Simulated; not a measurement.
# Sb2O3 (Senarmontite): checks on the settings of a gradient run

More tests of how the quadrupolar parameters of Sb2O3 (Senarmontite) respond to changes of cell, atoms or settings. The cell is a COD entry. Its positions were relaxed in an earlier run. Planned: a check of n_extra_bands with kind; a check of dr2_threshold.

Computed with an electronic-structure code (DFT, PBE, plane-wave PAW, default files, scalar-relativistic, as far as a step names no other, unless a step's input says otherwise).

### 1 The structure to begin with

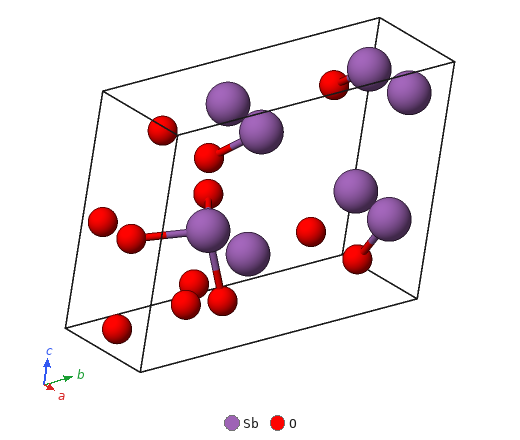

Start, viewed slightly off an axis; antimony purple, oxygen red.

Coordinates:

```cif
data_structure
_symmetry_space_group_name_H-M 'Fd-3m:1'
_symmetry_Int_Tables_number 227
_cell_length_a 11.1400
_cell_length_b 11.1400
_cell_length_c 11.1400
_cell_angle_alpha 90.000
_cell_angle_beta 90.000
_cell_angle_gamma 90.000
_cell_volume 1382.47
loop_
_atom_site_label
_atom_site_type_symbol
_atom_site_symmetry_multiplicity
_atom_site_Wyckoff_symbol
_atom_site_fract_x
_atom_site_fract_y
_atom_site_fract_z
_atom_site_occupancy
Sb1 Sb 32 e 0.38344 0.38344 0.38344 1
O1 O 48 f 0.19045 0.00000 0.50000 1
```

The earlier run gave: gap on the mesh 3.08 eV, largest force 0.000 eV/Å, pressure 1.9 GPa.

Like atoms gathered into sites:

| site | atoms | first shell | V_zz (10²¹ V/m²) | η | C_Q (MHz) |
| --- | --- | --- | --- | --- | --- |
| Sb | 1, 2, 3, 4, … | 3 O at 2.01 Å | -34.6 | 0.00 | 454 (¹²¹Sb) |
| O | 9, 10, 11, 12, … | 2 Sb at 2.01 Å, angle 132° | 9.51 | 0.87 | -5.88 (¹⁷O) |

C_Q = eQV_zz/h, which is 24.18 MHz for Q = 1 b and V_zz = 10²¹ V/m²; η = (V_xx − V_yy)/V_zz. Quadrupole moments are those of Pyykkö's year-2017 table.

### 2 Trying other settings (scf.n_extra_bands = 4, scf.eigensolver.kind = davidson)

Contents of input.yaml:

```yaml
crystal:
  lattice:
    - [0.0, 5.57, 5.57]
    - [5.57, 0.0, 5.57]
    - [5.57, 5.57, 0.0]
  atoms:
    - { symbol: Sb, position: [0.8834361494, 0.8834361494, 0.8834361494] }
    - { symbol: Sb, position: [0.9003084482, 0.3665638506, 0.3665638506] }
    - { symbol: Sb, position: [0.8834361494, 0.8834361494, 0.3496915518] }
    - { symbol: Sb, position: [0.3665638506, 0.9003084482, 0.3665638506] }
    - { symbol: Sb, position: [0.3496915518, 0.8834361494, 0.8834361494] }
    - { symbol: Sb, position: [0.3665638506, 0.3665638506, 0.3665638506] }
    - { symbol: Sb, position: [0.8834361494, 0.3496915518, 0.8834361494] }
    - { symbol: Sb, position: [0.3665638506, 0.3665638506, 0.9003084482] }
    - { symbol: O, position: [0.8095490273, 0.1904509727, 0.1904509727] }
    - { symbol: O, position: [0.4404509727, 0.0595490273, 0.4404509727] }
    - { symbol: O, position: [0.1904509727, 0.8095490273, 0.8095490273] }
    - { symbol: O, position: [0.0595490273, 0.4404509727, 0.0595490273] }
    - { symbol: O, position: [0.1904509727, 0.8095490273, 0.1904509727] }
    - { symbol: O, position: [0.4404509727, 0.4404509727, 0.0595490273] }
    - { symbol: O, position: [0.8095490273, 0.1904509727, 0.8095490273] }
    - { symbol: O, position: [0.0595490273, 0.0595490273, 0.4404509727] }
    - { symbol: O, position: [0.4404509727, 0.0595490273, 0.0595490273] }
    - { symbol: O, position: [0.1904509727, 0.1904509727, 0.8095490273] }
    - { symbol: O, position: [0.0595490273, 0.4404509727, 0.4404509727] }
    - { symbol: O, position: [0.8095490273, 0.8095490273, 0.1904509727] }
kpoints:
  mp_grid: { grid: [3, 3, 3] }
scf:
  occupations: { method: fermi_dirac, width: 0.02 }
  n_extra_bands: 4
  eigensolver: { kind: davidson }
hamiltonian:
  xc: pbe
  pseudopotentials: { kind: paw }
output:
  forces: true
  stress: true
  populations: true
  efg:
    quadrupole_moments_barn: { Sb: -0.543, O: -0.02558 }
    contact_densities: true
```

Launch:

```console
$ dft run input.yaml --threads 1 --pin off --max-ram 3072MiB --backend cpu --events-out ev --progress --plain --runs-dir out
```

Log:

```text
Warning: RAYON_NUM_THREADS=1 ignored (pool sized by the plan → 1); use --threads N
scf.n_extra_bands = 4 over 96 filled bands (N_el = 192.0): the run solves 100 bands
Sb: output.efg is read without spin–orbit coupling, which moves field gradients at and beside such atoms by some per cent and up to a factor of two; PAW files take it under magnetization.noncollinear and magnetization.spin_orbit
Engine: dft, aarch64-unknown-linux-gnu
Pseudopotentials: kind: paw
Pseudopotential: Sb, paw, valence charge 15, recommended cutoff 420 eV (normal), Sb.paw
Pseudopotential: O, paw, valence charge 6, recommended cutoff 420 eV (normal), O.paw
Functional definition: PBE
  parameter kappa = 0.804
  parameter beta = 0.06672455060314922
  exchange = pbe_x(kappa = kappa, mu = beta*pi^2/3)
  correlation = pbe_c(beta = beta)
Crystal: 20 atoms, lattice volume = 345.617 Å³
Basis set: ecut = 420 eV, 6735 PW (Γ), exchange–correlation on 108×108×108 points (8 copies of the dense FFT grid, shifted against one another)
Bands: 100, of which v1, the nominal top of the filled ones, is band 96 counted from 1 (95 counted from 0)
Symmetry: 48 space group operations
Space group: Fd-3m (ITA 227), of the structure as read, at distance tolerance 7.0e-5 Å
k-points: 4 of 27
Non-local potential: Sb, projectors of the file, l = 0: 2, l = 1: 2, l = 2: 2, l = 3: 2
Non-local potential: O, projectors of the file, l = 0: 2, l = 1: 2, l = 2: 1
PAW form: soft (Blöchl's): semilocal exchange-correlation on the pseudo side does not see the compensation charge
PAW one-centre angular grid: Sb, 590 points (default); XC on 64 Gauss nodes
PAW one-centre angular grid: O, 110 points (default); XC on 64 Gauss nodes
Initial density: superposition of atomic densities (neutral atoms: chi_scale 0, normalization atom), corrected by the library's trained network
Initial wavefunctions: pseudopotential atomic-orbital guess
Functional: x = pbe(κ = 0.804, μ = 0.2195149727645171), c = pbe(β = 0.06672455060314922)
SCF iter   1: F=—  HF=-58680.882640 eV  |F-HF|=—  |Δ(HF+E_count)|=         —  Δρ=2.95e-3  dr2=5.54e-2  ethr=1.77e-3  ⟨swp⟩=9.5  Hψ=1644  notcnv=0
preconditioner: auto → Resta (q_TF=auto, 2.474 Å⁻¹)  ε∞=3.1  [insulator: Δε(μ)=3.050 eV  Ē_g=19.056 eV  σ=0.020 eV  W_gap=1.00  n_scr=88 (ndim 8)  ℏωp=27.7 eV  f_vac=0.093  D(μ)=0.00/eV (n_scr^D=0)  ε∞_Penn≈3.1]
SCF iter   2: F=—  HF=-58680.883543 eV  |F-HF|=—  |Δ(HF+E_count)|=   9.03e-4  Δρ=1.28e-3  dr2=5.56e-3  ethr=2.89e-5  ⟨swp⟩=6.2  Hψ=1179  notcnv=0  defer=8
SCF iter   3: F=—  HF=-58680.886495 eV  |F-HF|=—  |Δ(HF+E_count)|=   2.95e-3  Δρ=5.10e-4  dr2=8.65e-4  ethr=2.89e-6  ⟨swp⟩=6.5  Hψ=1002  notcnv=0  defer=1
SCF iter   4: F=—  HF=-58680.887874 eV  |F-HF|=—  |Δ(HF+E_count)|=   1.38e-3  Δρ=1.56e-4  dr2=1.45e-4  ethr=4.50e-7  ⟨swp⟩=4.5  Hψ=968  notcnv=0  defer=1
SCF iter   5: F=—  HF=-58680.888144 eV  |F-HF|=—  |Δ(HF+E_count)|=   2.71e-4  Δρ=1.25e-4  dr2=4.91e-5  ethr=7.57e-8  ⟨swp⟩=4.2  Hψ=1073  notcnv=0  defer=1
iter 6 solved again at ethr=1.15e-9 eV; its pass at ethr=2.56e-8 eV (dr2=2.21e-6 eV) is discarded
SCF iter   6: F=—  HF=-58680.888177 eV  |F-HF|=—  |Δ(HF+E_count)|=   3.26e-5  Δρ=2.40e-5  dr2=2.23e-6  ethr=1.15e-9  ⟨swp⟩=3.0  Hψ=2005  notcnv=0
iter 7 closing phase opened: the close's accurate solve read dr2=1.27e-7 eV against 1.00e-7 eV; the close is withheld, and while its budget lasts the loop goes on, solving accurately
SCF iter   7: F=-58680.888183 eV  HF=-58680.888182 eV  |F-HF|=7.81e-8  |Δ(HF+E_count)|=   5.41e-6  Δρ=5.71e-6  dr2=9.53e-8  ethr=1.15e-9  ⟨swp⟩=4.0  Hψ=2301  notcnv=0
SCF iter   8: F=—  HF=-58680.888182 eV  |F-HF|=—  |Δ(HF+E_count)|=   2.09e-8  Δρ=6.33e-6  dr2=1.27e-7  ethr=1.00e-12  ⟨swp⟩=1.0  Hψ=400  notcnv=0
SCF iter   9: F=-58680.888183 eV  HF=-58680.888183 eV  |F-HF|=2.05e-9  |Δ(HF+E_count)|=   1.16e-7  Δρ=1.65e-6  dr2=6.88e-9  ethr=1.56e-12 (applied; sched 1.00e-12)  ⟨swp⟩=4.0  Hψ=1307  notcnv=0
SCF 1 converged in 9 iterations: F = -58680.888183 eV  dr2 = 6.88e-9
  Residual-converged pass: the last iteration was solved by the pass's rule, and is the pass (adopted: true)  max |occ|·‖R‖ = 5.3e-6 eV (tolerance 6.7e-6 eV)  dr2=6.88e-9  dr2_onsite=2.76e-9
SCF converged after 9 iterations
Free energy (F): -58680.888183 eV
Harris-Foulkes:  -58680.888183 eV  (|F-HF|=2.05e-9)
Internal energy: -58680.888183 eV  (E = F + TS)
E sigma→0 (E₀):  -58680.888183 eV
Fermi energy:    8.276286 eV
--- Per-component energies (eV) ---
  E_band       = -1620.948890
  E_kinetic    = 3757.796531
  E_local      = -19510.023099  (includes V_loc(G=0)·N_el)
  E_nonlocal   = 3487.739939
  E_hartree    = 8467.944535
  E_xc         = -1990.611074
  E_vxc        = -1896.088716  (∫ρ·V_xc dr)
  E_paw        = -38507.942530  (= ΣΔE_a)
  E_vpaw       = -4396.283895  (= ΣTr[D̂ρ^β])
  E_aug_tail   = 0.029232  (compensation charges beyond the density's cutoff)
  E_ewald      = -14385.821717
  E_smearing   = -0.000000  (= −TS)
  E_closure    = -0.000000  (closes the sum)
  Σ components = -58680.888183   (vs F -58680.888183, Δ=0.00e0)
--- Forces (eV/Å), atoms counted from 1 ---
  atom   1  Sb     0.00009572     0.00009572     0.00009572
  atom   2  Sb    -0.00009572     0.00009572     0.00009572
  atom   3  Sb    -0.00009572    -0.00009572     0.00009572
  atom   4  Sb     0.00009572    -0.00009572     0.00009572
  atom   5  Sb     0.00009572    -0.00009572    -0.00009572
  atom   6  Sb    -0.00009572    -0.00009572    -0.00009572
  atom   7  Sb    -0.00009572     0.00009572    -0.00009572
  atom   8  Sb     0.00009572     0.00009572    -0.00009572
  atom   9  O      0.00014764    -0.00000000    -0.00000000
  atom  10  O      0.00000000     0.00014764    -0.00000000
  atom  11  O     -0.00014764     0.00000000    -0.00000000
  atom  12  O     -0.00000000    -0.00014764    -0.00000000
  atom  13  O      0.00000000     0.00014764     0.00000000
  atom  14  O     -0.00000000    -0.00000000     0.00014764
  atom  15  O     -0.00000000    -0.00014764     0.00000000
  atom  16  O     -0.00000000     0.00000000    -0.00014764
  atom  17  O     -0.00014764     0.00000000     0.00000000
  atom  18  O     -0.00000000    -0.00000000     0.00014764
  atom  19  O      0.00014764    -0.00000000     0.00000000
  atom  20  O      0.00000000     0.00000000    -0.00014764
  max |Σ_I F_I| component: 6.02e-17 eV/Å
--- Stress (GPa, compression-positive) ---
        1.904582      -0.000000      -0.000000
        0.000000       1.904582      -0.000000
        0.000000       0.000000       1.904582
  P = ⅓ Tr σ = 1.9046 GPa (19.046 kbar)
--- PAW observables at the nuclei: V_zz in 10²¹ V/m², potentials from the cell's mean, atoms counted from 1 ---
  atom   1  Sb V_zz =   -34.591400   η = 0.0000   by run symmetry: allowed   C_q = +454.1741 MHz
            electrostatic potential = -8407.156865 V   contact ρ = 1350138.881264 e/Å³
  atom   2  Sb V_zz =   -34.591400   η = 0.0000   by run symmetry: allowed   C_q = +454.1741 MHz
            electrostatic potential = -8407.156865 V   contact ρ = 1350138.881264 e/Å³
  atom   3  Sb V_zz =   -34.591400   η = 0.0000   by run symmetry: allowed   C_q = +454.1741 MHz
            electrostatic potential = -8407.156865 V   contact ρ = 1350138.881264 e/Å³
  atom   4  Sb V_zz =   -34.591400   η = 0.0000   by run symmetry: allowed   C_q = +454.1741 MHz
            electrostatic potential = -8407.156865 V   contact ρ = 1350138.881264 e/Å³
  atom   5  Sb V_zz =   -34.591400   η = 0.0000   by run symmetry: allowed   C_q = +454.1741 MHz
            electrostatic potential = -8407.156865 V   contact ρ = 1350138.881264 e/Å³
  atom   6  Sb V_zz =   -34.591400   η = 0.0000   by run symmetry: allowed   C_q = +454.1741 MHz
            electrostatic potential = -8407.156865 V   contact ρ = 1350138.881264 e/Å³
  atom   7  Sb V_zz =   -34.591400   η = 0.0000   by run symmetry: allowed   C_q = +454.1741 MHz
            electrostatic potential = -8407.156865 V   contact ρ = 1350138.881264 e/Å³
  atom   8  Sb V_zz =   -34.591400   η = 0.0000   by run symmetry: allowed   C_q = +454.1741 MHz
            electrostatic potential = -8407.156865 V   contact ρ = 1350138.881264 e/Å³
  atom   9  O  V_zz =    +9.508224   η = 0.8715   by run symmetry: allowed   C_q = -5.8810 MHz
            electrostatic potential = -624.086978 V   contact ρ = 2158.520730 e/Å³
  atom  10  O  V_zz =    +9.508224   η = 0.8715   by run symmetry: allowed   C_q = -5.8810 MHz
            electrostatic potential = -624.086978 V   contact ρ = 2158.520730 e/Å³
  atom  11  O  V_zz =    +9.508224   η = 0.8715   by run symmetry: allowed   C_q = -5.8810 MHz
            electrostatic potential = -624.086978 V   contact ρ = 2158.520730 e/Å³
  atom  12  O  V_zz =    +9.508224   η = 0.8715   by run symmetry: allowed   C_q = -5.8810 MHz
            electrostatic potential = -624.086978 V   contact ρ = 2158.520730 e/Å³
  atom  13  O  V_zz =    +9.508224   η = 0.8715   by run symmetry: allowed   C_q = -5.8810 MHz
            electrostatic potential = -624.086978 V   contact ρ = 2158.520730 e/Å³
  atom  14  O  V_zz =    +9.508224   η = 0.8715   by run symmetry: allowed   C_q = -5.8810 MHz
            electrostatic potential = -624.086978 V   contact ρ = 2158.520730 e/Å³
  atom  15  O  V_zz =    +9.508224   η = 0.8715   by run symmetry: allowed   C_q = -5.8810 MHz
            electrostatic potential = -624.086978 V   contact ρ = 2158.520730 e/Å³
  atom  16  O  V_zz =    +9.508224   η = 0.8715   by run symmetry: allowed   C_q = -5.8810 MHz
            electrostatic potential = -624.086978 V   contact ρ = 2158.520730 e/Å³
  atom  17  O  V_zz =    +9.508224   η = 0.8715   by run symmetry: allowed   C_q = -5.8810 MHz
            electrostatic potential = -624.086978 V   contact ρ = 2158.520730 e/Å³
  atom  18  O  V_zz =    +9.508224   η = 0.8715   by run symmetry: allowed   C_q = -5.8810 MHz
            electrostatic potential = -624.086978 V   contact ρ = 2158.520730 e/Å³
  atom  19  O  V_zz =    +9.508224   η = 0.8715   by run symmetry: allowed   C_q = -5.8810 MHz
            electrostatic potential = -624.086978 V   contact ρ = 2158.520730 e/Å³
  atom  20  O  V_zz =    +9.508224   η = 0.8715   by run symmetry: allowed   C_q = -5.8810 MHz
            electrostatic potential = -624.086978 V   contact ρ = 2158.520730 e/Å³
--- Band table (eV) ---
  k-point 0: bands = ["-21.2702", "-21.2702", "-21.2394", "-21.2394", "-21.2380", "-21.2380", "-21.2380", "-21.2258", "-21.2258", "-21.2258", "-21.1934", "-21.1934", "-21.1934", "-21.1806", "-21.1806", "-21.1806", "-21.1101", "-21.1101", "-21.1101", "-21.1041", "-21.1041", "-21.1041", "-21.1036", "-21.1036", "-21.1027", "-21.1027", "-21.0801", "-21.0801", "-21.0801", "-21.0781", "-21.0781", "-21.0781", "-21.0555", "-21.0434", "-21.0354", "-21.0354", "-21.0354", "-21.0314", "-21.0314", "-21.0314", "-11.7929", "-10.9706", "-10.4424", "-10.4424", "-10.4424", "-10.4374", "-10.4374", "-10.4374", "-10.1478", "-10.1478", "-9.6147", "-9.6147", "-1.8111", "-1.8111", "-1.8111", "-1.1234", "-1.1234", "-1.1234", "0.4283", "1.6324", "1.9136", "1.9136", "1.9136", "2.3042", "2.7553", "2.7553", "2.7553", "3.3928", "3.3928", "3.3928", "3.6393", "3.6393", "3.6393", "4.4468", "4.8803", "4.8803", "4.9814", "4.9814", "4.9814", "5.0144", "5.0144", "5.0980", "5.0980", "5.0980", "6.0109", "6.0109", "6.0109", "6.3201", "6.3201", "6.3201", "6.3599", "6.3599", "6.3599", "6.4725", "6.4725", "6.4725", "9.8026", "9.8026", "9.8026", "10.4050"]
  k-point 1: bands = ["-21.2646", "-21.2646", "-21.2449", "-21.2449", "-21.2355", "-21.2355", "-21.2348", "-21.2287", "-21.2266", "-21.2266", "-21.1924", "-21.1924", "-21.1902", "-21.1837", "-21.1824", "-21.1824", "-21.1091", "-21.1091", "-21.1086", "-21.1055", "-21.1044", "-21.1044", "-21.1029", "-21.1029", "-21.1026", "-21.1026", "-21.0810", "-21.0810", "-21.0797", "-21.0794", "-21.0794", "-21.0786", "-21.0525", "-21.0447", "-21.0370", "-21.0346", "-21.0346", "-21.0326", "-21.0326", "-21.0318", "-11.6841", "-11.1828", "-10.5927", "-10.5606", "-10.5606", "-10.3616", "-10.3616", "-10.1784", "-10.0264", "-10.0264", "-9.6953", "-9.6953", "-1.9004", "-1.6444", "-1.6444", "-1.2833", "-1.2833", "-1.1907", "0.8041", "1.9408", "1.9408", "2.0000", "2.0920", "2.1267", "2.5052", "2.5683", "2.5683", "3.2549", "3.3314", "3.3314", "3.4282", "3.8545", "3.8545", "4.3327", "4.5234", "4.5234", "4.9584", "4.9584", "5.0363", "5.0363", "5.1321", "5.1806", "5.3613", "5.3613", "5.8855", "5.9490", "5.9490", "6.0193", "6.1390", "6.1390", "6.2805", "6.3171", "6.4612", "6.4612", "6.6661", "6.6661", "10.1800", "10.3486", "10.3486", "10.8312"]
  k-point 2: bands = ["-21.2628", "-21.2614", "-21.2475", "-21.2458", "-21.2351", "-21.2351", "-21.2345", "-21.2283", "-21.2275", "-21.2275", "-21.1912", "-21.1912", "-21.1908", "-21.1846", "-21.1832", "-21.1832", "-21.1086", "-21.1086", "-21.1085", "-21.1055", "-21.1039", "-21.1039", "-21.1034", "-21.1030", "-21.1030", "-21.1024", "-21.0808", "-21.0807", "-21.0807", "-21.0796", "-21.0794", "-21.0794", "-21.0514", "-21.0449", "-21.0358", "-21.0358", "-21.0356", "-21.0341", "-21.0316", "-21.0316", "-11.6338", "-11.2474", "-10.6574", "-10.6574", "-10.4418", "-10.4352", "-10.2081", "-10.2081", "-10.0208", "-9.9532", "-9.7547", "-9.7074", "-1.7341", "-1.7064", "-1.7064", "-1.3920", "-1.2238", "-1.2238", "0.9746", "1.8726", "1.9376", "1.9376", "2.1227", "2.2755", "2.5103", "2.5103", "2.5279", "3.2512", "3.2512", "3.3706", "3.7506", "3.8589", "3.8589", "3.9080", "4.4648", "4.5277", "4.5277", "4.7014", "5.0647", "5.1610", "5.2163", "5.3617", "5.3617", "5.6159", "5.7868", "5.9382", "6.0713", "6.0713", "6.1056", "6.2389", "6.2389", "6.2750", "6.4197", "6.4197", "6.6690", "6.6690", "10.2303", "10.5854", "10.8348", "10.8348"]
  k-point 3: bands = ["-21.2582", "-21.2578", "-21.2513", "-21.2499", "-21.2345", "-21.2331", "-21.2324", "-21.2315", "-21.2279", "-21.2275", "-21.1910", "-21.1904", "-21.1878", "-21.1865", "-21.1849", "-21.1840", "-21.1083", "-21.1081", "-21.1072", "-21.1064", "-21.1050", "-21.1040", "-21.1031", "-21.1031", "-21.1023", "-21.1023", "-21.0813", "-21.0809", "-21.0802", "-21.0802", "-21.0800", "-21.0798", "-21.0492", "-21.0464", "-21.0379", "-21.0350", "-21.0349", "-21.0328", "-21.0326", "-21.0323", "-11.5435", "-11.3613", "-10.7350", "-10.6418", "-10.4705", "-10.3066", "-10.2663", "-10.2026", "-9.9406", "-9.8752", "-9.7947", "-9.7867", "-1.8264", "-1.6287", "-1.5259", "-1.3985", "-1.3676", "-1.2819", "1.2179", "1.6565", "1.9611", "2.0375", "2.2169", "2.2456", "2.4696", "2.4945", "2.7616", "3.0977", "3.1229", "3.2951", "3.4159", "3.7488", "4.0930", "4.1327", "4.1685", "4.3088", "4.7105", "5.0011", "5.0360", "5.1753", "5.2630", "5.4274", "5.4502", "5.6955", "5.7112", "5.7375", "5.9051", "6.0055", "6.0946", "6.2468", "6.2499", "6.2530", "6.4727", "6.5022", "6.5403", "6.7190", "10.7185", "10.7363", "10.8478", "11.0489"]
--- Löwdin populations: 20 sites ---
  site symbol       q [e]
     0     Sb     13.6264
     1     Sb     13.6264
     2     Sb     13.6264
     3     Sb     13.6264
     4     Sb     13.6264
     5     Sb     13.6264
     6     Sb     13.6264
     7     Sb     13.6264
     8      O      6.8370
     9      O      6.8370
    10      O      6.8370
    11      O      6.8370
    12      O      6.8370
    13      O      6.8370
    14      O      6.8370
    15      O      6.8370
    16      O      6.8370
    17      O      6.8370
    18      O      6.8370
    19      O      6.8370
  spilling = 0.004919 (of n_electrons = 192.000000)
```

Run time: 26 s. Hardware: 1 thread of Arm Neoverse V1, shared host; peak memory 0.67 GiB.

At the end: gap on the mesh 3.08 eV, largest force 0.000 eV/Å, pressure 1.9 GPa.

Beside the values of step 1 (V_zz in 10²¹ V/m²):

```
site         atoms  V_zz, PBE relaxed  V_zz, new settings  η, PBE relaxed  η, new settings
  Sb    1, 2, 3, …              -34.6               -34.6            0.00             0.00
   O  9, 10, 11, …               9.51                9.51            0.87             0.87
```

The sizes of the gradients above 0.15 moved by less than 0.1 % at any site. The free energy stayed within 0.1 meV/atom.

(Part 1 of 2 ends here.)
